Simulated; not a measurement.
## Band-structure calculation, with input and output: Al

System: Al (P6₃/mmc, 4 atoms in the cell).
Method: DFT r2SCAN, scalar-relativistic, plane waves, PAW, no spin polarisation.

The structure was made by a generator, so it may or may not be a known phase. Figures and captions count atoms from 1; the log counts them from 0 in places.

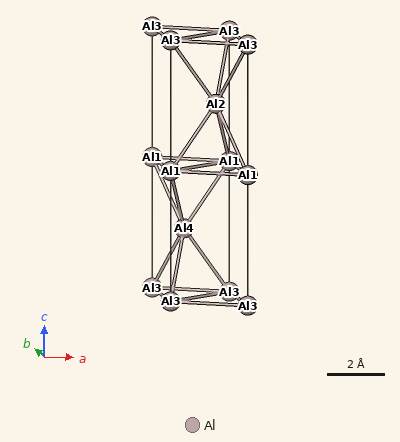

**Figure 1.** The input geometry (ball-and-stick view of the cell of the calculation, seen slightly off an axis; atoms are numbered from 1 in the order of the input). An atom can appear more than once, as a periodic image.

### The input
```yaml
crystal:
  lattice:
    - [2.8546073076, 0.0, 0.0]
    - [-1.4273036538, 2.4721624462, 0.0]
    - [0.0, 0.0, 9.3852790666]
  atoms:
    - { symbol: Al, position: [0.0, 0.0, 0.5] }
    - { symbol: Al, position: [0.6666666667, 0.3333333333, 0.75] }
    - { symbol: Al, position: [0.0, 0.0, 0.0] }
    - { symbol: Al, position: [0.3333333333, 0.6666666667, 0.25] }
basis:
  ecutwfc: 500
kpoints:
  mp_grid: { grid: [18, 18, 6] }
  band_path:
    path:
      - [[0.0, 0.0, 0.0], [0.5, 0.0, 0.0], [0.33333333, 0.33333333, 0.0], [0.0, 0.0, 0.0], [0.0, 0.0, 0.5], [0.5, 0.0, 0.5], [0.33333333, 0.33333333, 0.5], [0.0, 0.0, 0.5]]
      - [[0.5, 0.0, 0.5], [0.5, 0.0, 0.0]]
      - [[0.33333333, 0.33333333, 0.5], [0.33333333, 0.33333333, 0.0]]
    npoints: 14
hamiltonian:
  xc: r2scan
scf:
  occupations: { method: gaussian, width: 0.1 }
  n_extra_bands: 10
output:
  forces: true
  stress: true
  eigenvalues: true
  populations: true
  dos: { projected: true, de: 0.02, nscf_kmesh: { grid: [22, 22, 8] } }
  bader: true
  write_density: true
  write_potential: true
  elf: true
  volumetric_format: npy
```

Machine: 1 thread of Intel Xeon @ 2.70GHz, 189 GiB of memory available, shared host.

Launched with:
```bash
dft run input.yaml --threads 1 --pin off --max-ram 2560MiB --backend cpu --events-out ev --progress --plain --runs-dir out
```

### What the program printed
```
scf.n_extra_bands = 10 over 6 filled bands (N_el = 12.0): the run solves 16 bands
Engine: dft, x86_64-unknown-linux-gnu
Pseudopotentials: kind: paw
Pseudopotential: Al, paw, valence charge 3, recommended cutoff 500 eV (meta_gga), Al.paw
Functional definition: r2SCAN
  parameter k0 = 0.174
  parameter k1 = 0.065
  parameter a1 = 4.9479
  exchange = r2scan_x(k0 = k0, k1 = k1, a1 = a1)
  correlation = r2scan_c
Crystal: 4 atoms, lattice volume = 66.232 Å³
Basis set: ecut = 500 eV, 1655 PW (Γ), exchange–correlation on 96×96×288 points (64 copies of the dense FFT grid, shifted against one another)
Bands: 16, of which v1, the nominal top of the filled ones, is band 6 counted from 1 (5 counted from 0)
Symmetry: 24 space group operations
Space group: P63/mmc (ITA 194), of the structure as read, at distance tolerance 4.0e-5 Å
k-points: 148 of 1944
Non-local potential: Al, projectors of the file, l = 0: 2, l = 1: 2, l = 2: 1
PAW form: soft (Blöchl's): semilocal exchange-correlation on the pseudo side does not see the compensation charge
PAW frozen core: Al, regenerated for the run's functional (the file was generated under x = pbe(κ = 0.804, μ = 0.2195149727645171), c = pbe(β = 0.06672455060314922))
PAW one-centre angular grid: Al, 302 points (default); XC on 160 Gauss nodes
Initial density: superposition of atomic densities (neutral atoms: chi_scale 0, normalization atom), corrected by the library's trained network
Initial wavefunctions: pseudopotential atomic-orbital guess
Functional: x = r2scan, c = r2scan; τ floored in thin density (d = 2e-4 eV/Å³)
SCF iter   1: F=—  HF=-2161.533524 eV  |F-HF|=—  |Δ(HF+E_count)|=         —  Δρ=3.51e-3  dr2=8.91e-3  dr2_τ=1.65e-2  ethr=1.77e-3  ⟨swp⟩=6.9  Hψ=16878  notcnv=0  defer=73
preconditioner: auto → none  [metal: Δε(μ)=0.017 eV  Ē_g=10.405 eV  σ=0.100 eV  W_gap=0.10  n_scr=6 (ndim 8)  ℏωp=15.8 eV  f_vac=0.000  D(μ)=1.50/eV (n_scr^D=6)  sad-step TF]
SCF iter   2: F=—  HF=-2161.562675 eV  |F-HF|=—  |Δ(HF+E_count)|=   2.92e-2  Δρ=2.96e-3  dr2=6.44e-3  dr2_τ=1.74e-5  ethr=7.42e-5  ⟨swp⟩=2.0  Hψ=5423  notcnv=0  defer=493
SCF iter   3: F=—  HF=-2161.561440 eV  |F-HF|=—  |Δ(HF+E_count)|=   1.24e-3  Δρ=3.14e-4  dr2=5.61e-5  dr2_τ=4.31e-6  ethr=5.37e-5  ⟨swp⟩=1.0  Hψ=1872  notcnv=0  defer=493
SCF iter   4: F=—  HF=-2161.561511 eV  |F-HF|=—  |Δ(HF+E_count)|=   7.03e-5  Δρ=1.30e-4  dr2=2.02e-5  dr2_τ=3.52e-7  ethr=4.67e-7  ⟨swp⟩=2.4  Hψ=2632  notcnv=0  defer=493
SCF iter   5: F=—  HF=-2161.561510 eV  |F-HF|=—  |Δ(HF+E_count)|=   2.17e-7  Δρ=6.05e-5  dr2=3.82e-6  dr2_τ=7.44e-8  ethr=1.68e-7  ⟨swp⟩=2.0  Hψ=2421  notcnv=0  defer=493
SCF iter   6: F=—  HF=-2161.561510 eV  |F-HF|=—  |Δ(HF+E_count)|=   2.61e-7  Δρ=2.80e-5  dr2=8.45e-7  dr2_τ=1.33e-8  ethr=3.19e-8  ⟨swp⟩=1.1  Hψ=1936  notcnv=0  defer=493
SCF iter   7: F=-2161.561510 eV  HF=-2161.561510 eV  |F-HF|=1.93e-8  |Δ(HF+E_count)|=   8.83e-8  Δρ=6.52e-6  dr2=4.10e-8  dr2_τ=7.91e-10  ethr=8.33e-10  ⟨swp⟩=10.4  Hψ=15755  notcnv=0
SCF 1 converged in 7 iterations: F = -2161.561510 eV  dr2 = 4.10e-8
  greatest PAW one-centre occupation: 0.440 electrons in one spin orbital (limit 2), on the Al atom at site 2 (counted from 0), in its partial waves of l = 0
```

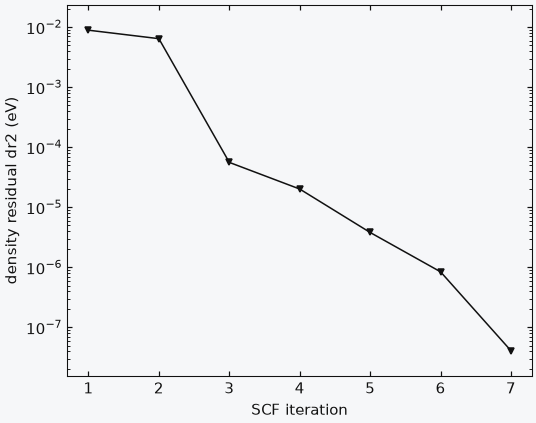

**Figure 2.** Convergence of the self-consistent field: density residual dr2 against the SCF iteration. The residual falls at every step.

```
NSCF: frozen V_eff on 129 k-points
NSCF: frozen V_eff on 260 k-points
SCF converged after 7 iterations
Free energy (F): -2161.561510 eV
Harris-Foulkes:  -2161.561510 eV  (|F-HF|=1.93e-8)
Internal energy: -2161.553892 eV  (E = F + TS)
E sigma→0 (E₀):  -2161.557701 eV
Entropy (-TS):   -0.007618 eV (-1.904 meV/atom)
Fermi energy:    7.926565 eV
--- Per-component energies (eV) ---
  E_band       = 38.838338
  E_kinetic    = 91.568975
  E_local      = 40.893942  (includes V_loc(G=0)·N_el)
  E_nonlocal   = 38.214305
  E_hartree    = 0.440226
  E_xc         = -146.540182
  E_vxc        = -124.226371  (∫ρ·V_xc dr)
  E_paw        = -1892.182273  (= ΣΔE_a)
  E_vpaw       = -13.395814  (= ΣTr[D̂ρ^β])
  E_aug_tail   = -0.000003  (compensation charges beyond the density's cutoff)
  E_vtau       = 4.902733  (kinetic-family band-sum trace: ∫τ·v_τ [+ j·A + Jᵃ·Aᵃ] dr)
  E_ewald      = -293.708450
  E_core_change = -0.240432  (= ΣΔE_core)
  E_smearing   = -0.007618  (= −TS)
  E_closure    = 0.000000  (closes the sum)
  Σ components = -2161.561510   (vs F -2161.561510, Δ=0.00e0)
--- Forces (eV/Å), atoms counted from 1 ---
  atom   1  Al     0.00000000    -0.00000000     0.00000000
  atom   2  Al     0.00000000    -0.00000000     0.00000000
  atom   3  Al     0.00000000    -0.00000000     0.00000000
  atom   4  Al     0.00000000     0.00000000    -0.00000000
  max |Σ_I F_I| component: 4.63e-18 eV/Å
--- Stress (GPa, compression-positive) ---
       -2.965342       0.000000       0.000000
        0.000000      -2.965342      -0.000000
        0.000000      -0.000000      -3.126215
  P = ⅓ Tr σ = -3.0190 GPa (-30.190 kbar)
--- Band table (eV; the first three rows and the last of 148) ---
  k-point 0: bands = ["-3.8804", "-2.1079", "-2.1019", "2.9063", "3.3235", "11.4635", "11.4643", "19.4247", "19.4247", "19.5562", "19.5562", "20.5184", "20.5184", "20.6615", "20.6615", "20.8117"]
  k-point 1: bands = ["-3.8308", "-2.6452", "-1.4688", "1.9985", "4.3188", "9.8775", "13.1178", "19.4633", "19.4633", "19.5966", "19.5966", "19.9342", "20.3278", "20.3278", "20.4823", "20.4823"]
  k-point 2: bands = ["-3.6821", "-3.0887", "-0.7382", "0.9997", "5.5802", "8.3652", "14.8288", "18.3221", "19.5784", "19.5784", "19.7164", "19.7164", "20.0287", "20.0287", "20.1820", "20.1820"]
  k-point 147: bands = ["4.7582", "4.7582", "4.7805", "4.7805", "4.9573", "4.9573", "7.7023", "7.7023", "8.5118", "8.5118", "9.1667", "9.1667", "14.4009", "14.4009", "15.2601", "15.2601"]
--- Löwdin populations: 4 sites ---
  site symbol       q [e]
     0     Al      2.9322
     1     Al      2.9666
     2     Al      2.9322
     3     Al      2.9666
  spilling = 0.016856 (of n_electrons = 12.000000)
--- Bader charges: 4 sites ---
  site symbol  charge [e]  shift [e]
     0     Al      0.0429     0.0000
     1     Al     -0.0429     0.0000
     2     Al      0.0429     0.0000
     3     Al     -0.0429     0.0000
  estimated error of the sums over rays = 1.1e-4 e
```

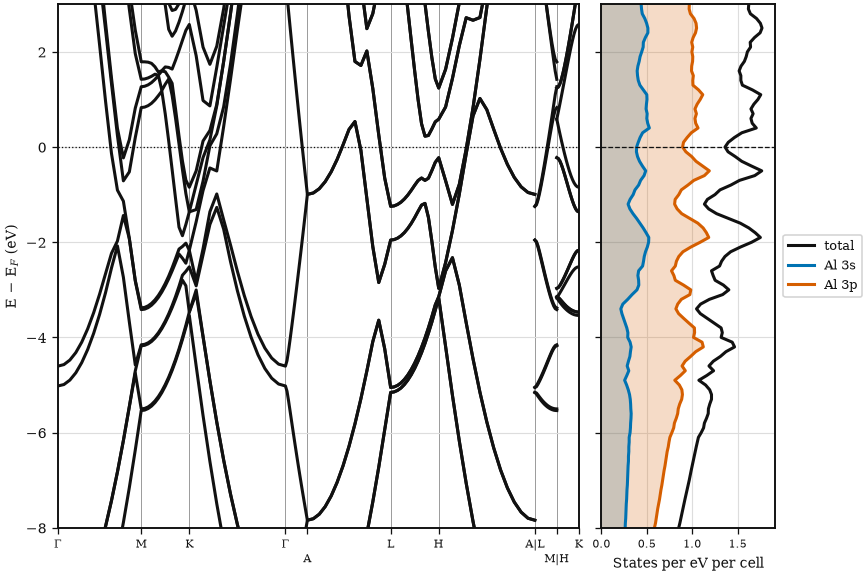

**Figure 3.** Band structure along Γ–M–K–Γ–A–L–H–A|L–M|H–K and density of states (projected on Löwdin-orthogonalised atomic shells), with energies from the Fermi level. Bands cross the Fermi level: a metal at this level of theory.

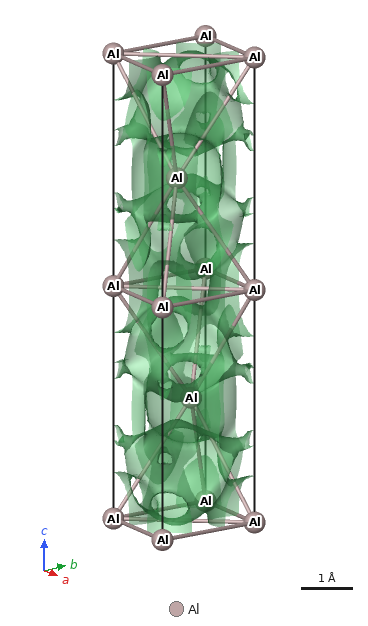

**Figure 4.** Isosurface of the electron localisation function at 0.55 (green), seen slightly off an axis. Core shells and regions of very low density are left out. Sticks mark near contacts. The outline is the cell set on symmetry axes. Profiles from the grid: Al–Al (2.85 Å): the ELF peaks at about 0.65 between the atoms. The fields are those of the smooth PAW valence density.

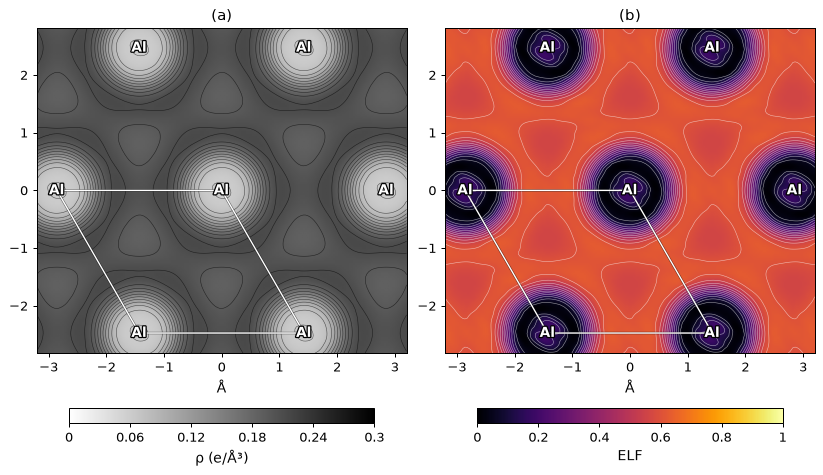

**Figure 5.** (a) valence pseudo-density; (b) ELF on the (001) plane of the conventional cell. The section cuts through Al sites. Al–Al (2.85 Å): ρ at the midpoint is about 0.2 e/Å³; the ELF peaks at about 0.65 between the atoms. Away from the nuclei the density in this plane falls to 0.19 e/Å³ at its lowest.

### Summary

| quantity | value |
| --- | --- |
| outcome | converged |
| space group (tolerance 0.01 Å) | P6₃/mmc (194) |
| electrons treated | 12 |
| free energy | −2161.5615 eV |
| Fermi energy | 7.927 eV |
| gap on the k-point mesh | none (metallic) |
| pressure | −3.02 GPa |
| largest force (length of the vector) | under 0.001 eV/Å |
| wall time | 50 s |
| peak memory | 0.63 GiB |
